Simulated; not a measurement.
**Single-point calculation of ZrBr**

ZrBr (4 atoms in the cell), computed with DFT PBE, scalar-relativistic, plane waves, PAW; levels and slopes on a dense k mesh at the converged density, no spin polarisation.

The structure derives from an entry of the Crystallography Open Database. Figures and captions count atoms from 1; the log counts them from 0 in places.

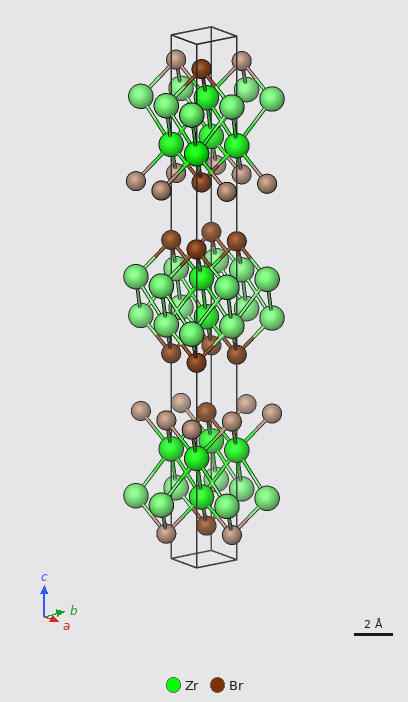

Fig. 1: The structure as given in the input (ball-and-stick view of the cell 3 times as large as that of the calculation, set on its symmetry axes, seen slightly off an axis; neighbours outside the cell are drawn fainter). Near neighbours in the crystal (not all of them lie inside the picture): Zr has 3 Br at 2.74 Å and 3 Zr at 3.13 Å; Br has 3 Zr at 2.74 Å.

Input file:
```yaml
crystal:
  lattice:
    - [1.75155, 1.01125786, 9.357]
    - [-1.75155, 1.01125786, 9.357]
    - [0.0, -2.02251573, 9.357]
  atoms:
    - { symbol: Zr, position: [0.2092, 0.2092, 0.2092] }
    - { symbol: Zr, position: [0.7908, 0.7908, 0.7908] }
    - { symbol: Br, position: [0.3917, 0.3917, 0.3917] }
    - { symbol: Br, position: [0.6083, 0.6083, 0.6083] }
basis:
  ecutwfc: 420
kpoints:
  mp_grid: { grid: [18, 18, 18] }
hamiltonian:
  xc: pbe
scf:
  occupations: { method: gaussian, width: 0.05 }
output:
  forces: true
  eigenvalues: true
  eigenstates:
    nscf_kmesh: { grid: [18, 18, 18] }
    top_band: c6
    de_dk: true
    localisation: true
  stress: true
checkpoint:
  write: ck
  compress: false
  write_wavefunctions: false
  write_every: 100000
```

Launch command:
```bash
dft run input.yaml --threads 1 --pin off --max-ram 3072MiB --backend cpu --events-out ev --progress --plain --runs-dir out
```

Output:
```
basis.fft_grid_basis auto: the FFT boxes are laid along the combinations [[1, 0, -1], [0, 1, -1], [0, 0, 1]] of the cell's own vectors, 3.503, 3.503 and 9.573 Å long. The dense box has 24×24×64 points. Along the cell's own vectors, as sized, it would have 64×64×64, 7.11 times as many. Of the 12 symmetry operations that the crystal satisfies within crystal.symmetry.tolerance (time reversal apart; of a slab, those that keep its plane) the dense box along the cell's own vectors carries 12, and the one as laid loses 8 of those. basis.fft_grid_basis: typed keeps the cell's own vectors: state it where this run's energies or levels are differenced outside the engine with another run's, or held beside a run that keeps those vectors.
Engine: dft, aarch64-unknown-linux-gnu
Pseudopotentials: kind: paw
Pseudopotential: Zr, paw, valence charge 12, recommended cutoff 420 eV (normal), Zr.paw
Pseudopotential: Br, paw, valence charge 7, recommended cutoff 420 eV (normal), Br.paw
Functional definition: PBE
  parameter kappa = 0.804
  parameter beta = 0.06672455060314922
  exchange = pbe_x(kappa = kappa, mu = beta*pi^2/3)
  correlation = pbe_c(beta = beta)
Crystal: 4 atoms, lattice volume = 99.443 Å³
Basis set: ecut = 420 eV, 1927 PW (Γ), FFT grids on a1−a3, a2−a3, a3, exchange–correlation on 48×48×128 points (8 copies of the dense FFT grid, shifted against one another)
Bands: 23, of which v1, the nominal top of the filled ones, is band 19 counted from 1 (18 counted from 0)
Symmetry: 12 space group operations
Space group: R-3m (ITA 166), of the structure as read, at distance tolerance 4.6e-5 Å
k-points: 580 of 5832
Non-local potential: Zr, projectors of the file, l = 0: 3, l = 1: 2, l = 2: 2, l = 3: 2
Non-local potential: Br, projectors of the file, l = 0: 2, l = 1: 2, l = 2: 2
PAW form: soft (Blöchl's): semilocal exchange-correlation on the pseudo side does not see the compensation charge
PAW one-centre angular grid: Zr, 590 points (default); XC on 64 Gauss nodes
PAW one-centre angular grid: Br, 110 points (default); XC on 64 Gauss nodes
Initial density: superposition of atomic densities (neutral atoms: chi_scale 0, normalization atom), corrected by the library's trained network
Initial wavefunctions: pseudopotential atomic-orbital guess
Functional: x = pbe(κ = 0.804, μ = 0.2195149727645171), c = pbe(β = 0.06672455060314922)
SCF iter   1: F=—  HF=-13938.016947 eV  |F-HF|=—  |Δ(HF+E_count)|=         —  Δρ=3.19e-3  dr2=3.80e-3  ethr=1.77e-3  ⟨swp⟩=6.1  Hψ=66108  notcnv=0
preconditioner: auto → LDOS  [metal: Δε(μ)=0.000 eV  Ē_g=7.648 eV  σ=0.050 eV  W_gap=0.00  n_scr=24 (ndim 8)  ℏωp=17.5 eV  f_vac=0.021  D(μ)=1.00/eV (n_scr^D=4)  β→1.0]
SCF iter   2: F=—  HF=-13938.022353 eV  |F-HF|=—  |Δ(HF+E_count)|=   5.41e-3  Δρ=5.36e-4  dr2=6.68e-4  ethr=9.99e-6  ⟨swp⟩=2.2  Hψ=31310  notcnv=0
SCF iter   3: F=—  HF=-13938.022545 eV  |F-HF|=—  |Δ(HF+E_count)|=   1.92e-4  Δρ=4.93e-4  dr2=1.61e-3  ethr=1.76e-6  ⟨swp⟩=2.7  Hψ=23242  notcnv=0  recentre
SCF iter   4: F=—  HF=-13938.022258 eV  |F-HF|=—  |Δ(HF+E_count)|=   2.88e-4  Δρ=8.75e-5  dr2=1.19e-5  ethr=1.76e-6  ⟨swp⟩=2.0  Hψ=18573  notcnv=0
SCF iter   5: F=—  HF=-13938.022252 eV  |F-HF|=—  |Δ(HF+E_count)|=   5.79e-6  Δρ=2.04e-5  dr2=4.48e-7  ethr=3.14e-8  ⟨swp⟩=2.1  Hψ=19740  notcnv=0
SCF iter   6: F=—  HF=-13938.022253 eV  |F-HF|=—  |Δ(HF+E_count)|=   9.24e-7  Δρ=5.86e-6  dr2=1.87e-8  ethr=1.18e-9  ⟨swp⟩=2.9  Hψ=23396  notcnv=0
SCF iter   7: F=—  HF=-13938.022253 eV  |F-HF|=—  |Δ(HF+E_count)|=   3.01e-8  Δρ=1.20e-6  dr2=8.05e-10  ethr=4.91e-11  ⟨swp⟩=2.0  Hψ=21404  notcnv=0
SCF iter   8: F=—  HF=-13938.022253 eV  |F-HF|=—  |Δ(HF+E_count)|=   1.07e-9  Δρ=2.56e-7  dr2=8.72e-11  ethr=2.12e-12  ⟨swp⟩=2.5  Hψ=24092  notcnv=0
SCF iter   9: F=-13938.022253 eV  HF=-13938.022253 eV  |F-HF|=3.64e-12  |Δ(HF+E_count)|=  7.28e-12  Δρ=6.42e-8  dr2=2.60e-12  ethr=1.00e-12  ⟨swp⟩=6.9  Hψ=67461  notcnv=0
SCF 1 converged in 9 iterations: F = -13938.022253 eV  dr2 = 2.60e-12
  greatest PAW one-centre occupation: 0.996 electrons in one spin orbital (limit 2), on the Zr atom at site 1 (counted from 0), in its partial waves of l = 0
NSCF: frozen V_eff on 580 k-points
SCF converged after 9 iterations
Free energy (F): -13938.022253 eV
Harris-Foulkes:  -13938.022253 eV  (|F-HF|=3.64e-12)
Internal energy: -13938.020973 eV  (E = F + TS)
E sigma→0 (E₀):  -13938.021613 eV
Entropy (-TS):   -0.001279 eV (-0.320 meV/atom)
Fermi energy:    10.443641 eV
--- Per-component energies (eV) ---
  E_band       = -274.169976
  E_kinetic    = 933.053770
  E_local      = -2467.989353  (includes V_loc(G=0)·N_el)
  E_nonlocal   = 300.404070
  E_hartree    = 866.965472
  E_xc         = -852.892177
  E_vxc        = -589.846381  (∫ρ·V_xc dr)
  E_paw        = -10401.240051  (= ΣΔE_a)
  E_vpaw       = -183.723117  (= ΣTr[D̂ρ^β])
  E_aug_tail   = 0.000048  (compensation charges beyond the density's cutoff)
  E_ewald      = -2316.322753
  E_smearing   = -0.001279  (= −TS)
  E_closure    = 0.000000  (closes the sum)
  Σ components = -13938.022253   (vs F -13938.022253, Δ=0.00e0)
--- Forces (eV/Å), atoms counted from 1 ---
  atom   1  Zr     0.00000000     0.00000000    -0.60365559
  atom   2  Zr     0.00000000    -0.00000000     0.60365559
  atom   3  Br     0.00000000     0.00000000    -0.28659300
  atom   4  Br     0.00000000    -0.00000000     0.28659300
  max |Σ_I F_I| component: 1.67e-16 eV/Å
--- Stress (GPa, compression-positive) ---
        2.169163       0.000000       0.000000
        0.000000       2.169163      -0.000000
        0.000000      -0.000000       2.616010
  P = ⅓ Tr σ = 2.3181 GPa (23.181 kbar)
--- Band table (eV; the first three rows and the last of 580) ---
  k-point 0: bands = ["-39.1534", "-39.0674", "-17.4888", "-17.0281", "-16.9992", "-16.9992", "-16.8928", "-16.8928", "-7.0937", "-6.8824", "3.4708", "4.7557", "6.6273", "6.6273", "6.7918", "6.7918", "7.7761", "8.9805", "10.6690", "10.6690", "10.9976", "11.2919", "11.2919"]
  k-point 1: bands = ["-39.1519", "-39.0670", "-17.4843", "-17.0554", "-17.0027", "-16.9828", "-16.9030", "-16.8941", "-7.0745", "-6.8671", "3.5129", "4.7799", "6.4958", "6.5892", "6.6018", "6.7722", "7.8712", "8.9630", "10.5662", "10.6742", "11.0398", "11.3265", "11.3320"]
  k-point 2: bands = ["-39.1475", "-39.0660", "-17.4718", "-17.1028", "-17.0127", "-16.9687", "-16.9304", "-16.8978", "-7.0187", "-6.8225", "3.6339", "4.8463", "6.1018", "6.1748", "6.5312", "6.7122", "8.0362", "8.9178", "10.3252", "10.7094", "11.0924", "11.4176", "11.4456"]
  k-point 579: bands = ["-39.1534", "-39.0674", "-17.4886", "-17.0283", "-16.9992", "-16.9992", "-16.8928", "-16.8928", "-7.0665", "-6.9114", "3.7701", "4.2876", "6.6927", "6.6927", "6.7225", "6.7225", "8.4399", "8.5349", "10.6493", "10.6493", "11.0173", "11.3287", "11.3287"]
--- Fermi surface from the table of eigenstates, both spin states counted (twice the sheets' area in a run without spin) ---
  How far the three rows differ hints at the mesh's error and does not bound it.
  reading                E - E_F (eV)   area (Å⁻²)  resistivity times mean free path along x, y, z (Ω·m²), under one mean free path over the surface
  by tetrahedra                0.0171        4.210  4.8695e-15  4.8695e-15  4.1341e-13
  by the states' slopes       -0.0091        4.146  4.9652e-15  4.9652e-15  2.4737e-13
  on every second point        0.0454        2.922  7.0774e-15  7.0774e-15  2.4276e-13
```

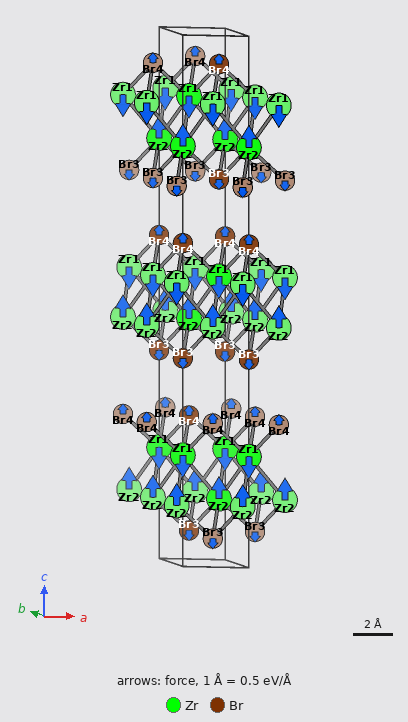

Fig. 2: Forces on the atoms as blue arrows (ball-and-stick view of the cell 3 times as large as that of the calculation, set on its symmetry axes, seen slightly off an axis; neighbours outside the cell are drawn fainter; atoms are numbered from 1 in the order of the input). The largest act on Zr1, Zr2 (0.60 eV/Å); Br3, Br4 (0.29 eV/Å). The geometry is not a stationary point of this energy.

Key numbers:

```csv
quantity,value
outcome,converged
space group (tolerance 0.01 Å),R-3m (166)
electrons treated,38
free energy,−13938.0223 eV
Fermi energy,10.444 eV
pressure,2.32 GPa
largest force (length of the vector),0.604 eV/Å
hardware,"1 thread of Arm Neoverse V1, 24 GiB of memory available, shared host"
wall time,2.6 min
peak memory,1.1 GiB
```
